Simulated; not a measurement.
# Relaxation around F on the O site in SnO₂

F on the O site in SnO₂, a crystal with space group P4₂/mnm: charge state −1, in a supercell of 72 atoms. The atoms were relaxed with r²SCAN.

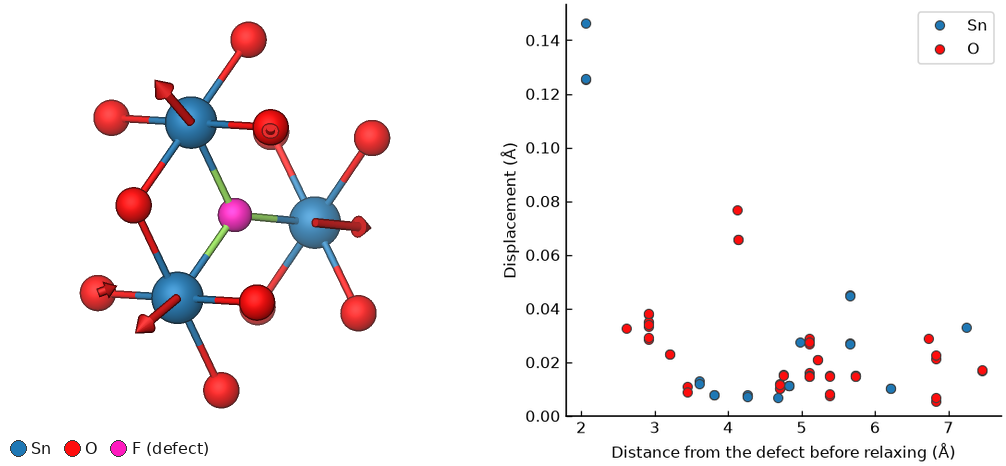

Left: the surroundings of the defect before relaxing, with arrows 10 times as long as the displacements. Right: how far each other atom moves.

The nearest neighbours of the F atom are three Sn. Their distance from it grows from 2.06 to 2.20 Å on average. The largest displacement of another atom is 0.15 Å; beyond 4.8 Å, half the shortest distance between a defect and its periodic image, no atom moves by more than 0.05 Å.

Measured cost: 2.4 min on 4 threads of Arm Neoverse V2, shared host (relaxation of atoms, r2SCAN, Sn24O47F, 72 atoms, charge -1, k-mesh 1×1×1, cutoff 500 eV).
